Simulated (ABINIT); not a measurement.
# Selenium (P3_121, 3 atoms a cell): a self-consistent loop beyond G0W0, cycle by cycle, part 3 of 3

Wanted: G0W0 and self-consistent gaps of Selenium (P3_121, 3 atoms a cell), with the cost of the cycles.

ABINIT 10.8.3; PBE and many-body steps on it, plane waves. Known limits of the many-body steps: not at the basis limit; no spin-orbit coupling; coarse k mesh.

So far. Step 11 (evGW, cycle 1): Against G0W0 in ABINIT (3×3×2 mesh, 135 bands, screening to 130.6 eV, Godby-Needs plasmon pole), the gap moves by +0.233 eV. Step 14 (evGW, cycle 2): Against the cycle before, the gap moves by +0.010 eV.

## 15. Screening, 3×3×2 mesh, 135 bands, screening to 130.6 eV

This step: RPA screening on PBE, plane waves, norm-conserving pseudopotentials.

run.abi

```
acell 3*1.0 Angstrom
rprim 
  4.366199999998 0.000000000000 0.000000000000
  -2.183099999999 3.781240118002 0.000000000000
  0.000000000000 0.000000000000 4.953600000000
ntypat 1
znucl 34
natom 3
typat 1 1 1
xred 
  0.225400000000 0.000000000000 0.333333333333
  0.000000000000 0.225400000000 0.666666666667
  0.774600000000 0.774600000000 0.000000000000
pp_dirpath "pseudos"
pseudos "Se.upf"
ecut 48
ngkpt 3 3 2
nshiftk 1
shiftk 0 0 0
kptopt 1
chksymbreak 0
istwfk *1
occopt 1
irdwfk 1
optdriver 3
nband 135
ecuteps 4.8
inclvkb 2
awtr 1
symchi 1
gwcalctyp 10
mbpt_sciss 1.011 eV
nqptdm 1
qptdm 
  0 0 0
indata_prefix "in"
outdata_prefix "out"
tmpdata_prefix "tmp"
```

Command:

```bash
$ OMP_NUM_THREADS=1 mpirun -n 8 abinit run.abi > log
```

Numbers of over 12 decimals in the logs are rounded to 6 here.

Log:

```text
.Version 10.8.3 of ABINIT. v10.8.2 released Aug 2026.

 Symmetries : space group P3_1 2 1 (#152); Bravais hP (primitive hexag.)
[... echo of the input left out ...]
== DATASET  1 ==================================================================
-   mpi_nproc: 8, omp_nthreads: 1 (-1 if OMP is not activated)

--- !DatasetInfo
iteration_state: {dtset: 1, }
dimensions: {natom: 3, nkpt: 6, mband: 135, nsppol: 1, nspinor: 1, nspden: 1, mpw: 8799, }
cutoff_energies: {ecut:  48.0, pawecutdg:  -1.0, }
[...]
[... chi0 elements left out ...]
 For q-point:  0.000010 0.000020 0.000030
  dielectric constant =  11.5057
  dielectric constant without local fields =  12.9738

  Average fulfillment of the sum rule on Im[epsilon] for q-point    1 :     30.79  [%]
[... wings left out ...]
== END DATASET(S) ==============================================================
================================================================================

 -outvars: echo values of variables after computation  --------
           etotal      0.0000000000E+00
            nband         135
             nkpt           6
          spgroup         152
 [... the other variables as echoed above ...]

 Calculation completed.
```

The job ended after 15 s (8 MPI ranks of AMD EPYC 7B13 (Zen 3), shared host; peak memory 2.6 GiB).

This step gave:

| Property | Result |
| --- | --- |
| ε∞ with local fields, on this mesh, along the program's q direction | 11.51 |
| the same without local fields | 12.97 |
| plasma frequency | 34.84 eV |
| plane waves in the screening matrix | 279 |

This screening uses the functional's bands under a rigid shift, the mean opening of the cycle before.

## 16. Screening, 3×3×2 mesh, 135 bands, screening to 130.6 eV

This step: RPA screening on PBE from quasiparticle energies, plane waves, norm-conserving pseudopotentials.

Changes to run.abi since step 15:

```diff
@@ -30,7 +30,11 @@
 symchi 1
+irdqps 1
 gwcalctyp 10
-mbpt_sciss 1.011 eV
-nqptdm 1
+nqptdm 5
 qptdm 
-  0 0 0
+  0.3333333333 0.0000000000 0.0000000000
+  0.3333333333 0.3333333333 0.0000000000
+  0.0000000000 0.0000000000 0.5000000000
+  0.3333333333 0.0000000000 0.5000000000
+  0.3333333333 0.3333333333 0.5000000000
 indata_prefix "in"
```

mrgscr.stdin

```
2
merged
q0_SCR
out_SCR
1
```

Command:

```bash
$ OMP_NUM_THREADS=1 mpirun -n 8 abinit run.abi > log; mrgscr < mrgscr.stdin
```

Log:

```text
.Version 10.8.3 of ABINIT. v10.8.2 released Aug 2026.

 Symmetries : space group P3_1 2 1 (#152); Bravais hP (primitive hexag.)
[... echo of the input left out ...]
== DATASET  1 ==================================================================
-   mpi_nproc: 8, omp_nthreads: 1 (-1 if OMP is not activated)

--- !DatasetInfo
iteration_state: {dtset: 1, }
dimensions: {natom: 3, nkpt: 6, mband: 135, nsppol: 1, nspinor: 1, nspden: 1, mpw: 8799, }
cutoff_energies: {ecut:  48.0, pawecutdg:  -1.0, }
[...]
q-point number  1        q = ( 0.333333, 0.000000, 0.000000) [r.l.u.]
--------------------------------------------------------------------------------
[... chi0 elements left out ...]
  Average fulfillment of the sum rule on Im[epsilon] for q-point    2 :     33.41  [%]

--------------------------------------------------------------------------------
  q-point number  2        q = ( 0.333333, 0.333333, 0.000000) [r.l.u.]
--------------------------------------------------------------------------------
[... chi0 elements left out ...]
  Average fulfillment of the sum rule on Im[epsilon] for q-point    3 :     32.18  [%]

 [... 3 further q-points ...]
```

Run time: 44 s. Hardware: 8 MPI ranks; peak memory 2.5 GiB; 5.9 min of CPU time.

Numbers from this step:

```
plasma frequency                    : 34.84 eV
plane waves in the screening matrix : 279
```

This screening reads the quasiparticle levels of the cycle before.

## 17. evGW, cycle 3

This step: evGW on PBE, plane waves, norm-conserving pseudopotentials.

Changes to run.abi since step 16:

```diff
@@ -24,12 +24,10 @@
 irdwfk 1
-optdriver 3
+optdriver 4
 nband 135
-ecuteps 4.8
-inclvkb 2
-awtr 1
-symchi 1
-irdqps 1
 gwcalctyp 10
-nqptdm 5
-qptdm 
+ecutsigx 48
+symsigma 1
+nkptgw 6
+kptgw 
+  0.0000000000 0.0000000000 0.0000000000
   0.3333333333 0.0000000000 0.0000000000
@@ -39,2 +37,13 @@
   0.3333333333 0.3333333333 0.5000000000
+bdgw 
+  31 40
+  31 40
+  31 40
+  31 40
+  31 40
+  31 40
+ecuteps 4.8
+irdscr 1
+ppmodel 1
+irdqps 1
 indata_prefix "in"
```

Command:

```bash
$ OMP_NUM_THREADS=1 mpirun -n 8 abinit run.abi > log
```

Log:

```text
.Version 10.8.3 of ABINIT. v10.8.2 released Aug 2026.

 Symmetries : space group P3_1 2 1 (#152); Bravais hP (primitive hexag.)
[... echo of the input left out ...]
== DATASET  1 ==================================================================
-   mpi_nproc: 8, omp_nthreads: 1 (-1 if OMP is not activated)

--- !DatasetInfo
iteration_state: {dtset: 1, }
dimensions: {natom: 3, nkpt: 6, mband: 135, nsppol: 1, nspinor: 1, nspden: 1, mpw: 8799, }
cutoff_energies: {ecut:  48.0, pawecutdg:  -1.0, }
[...]
.  kptgw no:  4; Maximum DeltaE = (   0.000   0.001) for band index:  1
.  kptgw no:  5; Maximum DeltaE = (  -0.000  -0.000) for band index:  2
.  kptgw no:  6; Maximum DeltaE = (  -0.002  -0.000) for band index:  2

== END DATASET(S) ==============================================================
================================================================================

 -outvars: echo values of variables after computation  --------
           etotal      0.0000000000E+00
            nband         135
             nkpt           6
          spgroup         152
 [... the other variables as echoed above ...]

 Calculation completed.
```

The job ended after 49 s (8 MPI ranks; peak memory 2.9 GiB; 6.6 min of CPU time).

Numbers from this step:

| Property | Result |
| --- | --- |
| quasiparticle gap on the mesh | 2.158 eV |
| gap of the density functional on the mesh | 1.261 eV |
| k of the valence top | 0.3333, 0.3333, 0.5 |
| k of the conduction bottom | 0.3333, 0.3333, 0.5 |
| least direct quasiparticle gap on the computed points | 2.158 eV |

Against the cycle before, the gap moves by +0.001 eV.

## 18. The runs together

Times are wall times on 8 MPI ranks of AMD EPYC 7B13 (Zen 3), shared host, good to a factor of about two. A run's time includes the screening step that it read.

```tsv
run	mesh	bands	screening cutoff (eV)	DFT gap (eV)	gap on the mesh (eV)	direct (eV)	ε∞ used	time
G0W0	3×3×2	135	130.6	1.261	1.914	1.914	15.72	64 s
evGW0, cycle 1	3×3×2	135	130.6	1.261	2.064	2.092	15.72	1.7 min
evGW0, cycle 2	3×3×2	135	130.6	1.261	1.990	1.990	15.72	1.7 min
evGW0, cycle 3	3×3×2	135	130.6	1.261	2.002	2.002	15.72	1.7 min
evGW0, cycle 4	3×3×2	135	130.6	1.261	2.000	2.000	15.72	1.7 min
evGW, cycle 1	3×3×2	135	130.6	1.261	2.147	2.147	12.03	1.8 min
evGW, cycle 2	3×3×2	135	130.6	1.261	2.157	2.157	11.54	1.8 min
evGW, cycle 3	3×3×2	135	130.6	1.261	2.158	2.158	11.51	1.8 min
```

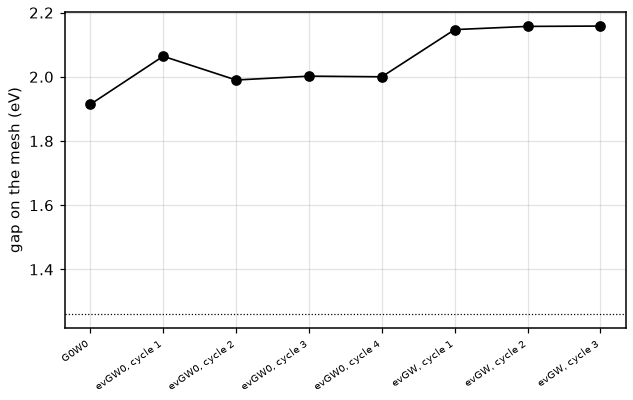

The gap through the cycles; the dotted line is the starting gap.

## 19. Outcome

| Property | Result |
| --- | --- |
| G0W0 | 1.914 eV |
| evGW0, cycle 1 | 2.064 eV |
| evGW0, cycle 2 | 1.990 eV |
| evGW0, cycle 3 | 2.002 eV |
| evGW0, cycle 4 | 2.000 eV |
| evGW, cycle 1 | 2.147 eV |
| evGW, cycle 2 | 2.157 eV |
| evGW, cycle 3 | 2.158 eV |
| known limits | not at the basis limit; no spin-orbit coupling; coarse k mesh |

**Reading.** Only the bands that the input lists are updated; the others, empty or deep, keep the functional's energies or take a rigid shift. The evGW loop starts from the last levels of evGW0, so its cycles and time come on top of those. evGW0 ends at 2.00 eV, +0.09 eV from G0W0, after 4 cycles that took 3.2 min beside the first screening; the last moved the gap by 0.002 eV. evGW ends at 2.16 eV, +0.24 eV from G0W0, after 3 cycles that took 5.3 min beside the first screening; the last moved the gap by 0.001 eV. The first cycle of evGW0 takes the full correction, without the factor Z, so it overshoots the one-shot value. Against experiment, by evGW, cycle 3: the gap of 2.16 eV lies +0.48 eV from the measured 1.68 eV (electronic, 78 K, 2023); the gap of 2.16 eV lies +0.21 eV from the measured 1.95 ± 0.04 eV (optical, 2017). An exciton line or allowed optical edge lies below the quasiparticle gap by the binding energy; a forbidden edge can push the onset above it. These are gaps on the mesh, at modest bands and cutoff. The calculation has static nuclei and no excitons; a measured gap holds zero-point and thermal motion, which mostly lowers it. Bands and cutoff are finite, so the gap is not at the basis limit. The miss can reach some tenths of an eV and take either sign; the mesh is an error of its own. A denser mesh or path gives a starting gap of 1.03 eV: the GW mesh misses a band edge, so its gaps are not the fundamental one. The 3×3×2 mesh is coarse for this cell, which bears on the long-range parts of exchange and screening. In the updated screening the q = 0 part is built from Kohn-Sham bands under a rigid shift, the other q from the quasiparticle levels. The many-body steps are scalar-relativistic: spin-orbit coupling is not in them.

[Paths, hosts, dates, memory and timing lines, banners, echoed tables and standing remarks are left out of the program output.]

[Logs are printed without paths, hosts, clocks, repeated set-up lines and the standing remarks that a program may print on its own settings, such as how far it seeks lower states.]

[Runs of the session that timed out or met a known fault of the program may be left out.]

[Hosts, paths, dates, database ids (printed as entryN), source tags and the programs' standing remarks are cut or masked in the printed files.]

[G0W0 gaps are taken among the corrected bands and points alone; a level outside them can change the order at an edge.]

[Where the unnamed code stands beside ABINIT at settings called matched, ABINIT's density can come from a denser mesh and the files from another edition; pairs whose starting gaps differed by over 0.03 eV were left out, so agreement reads better than it is.]
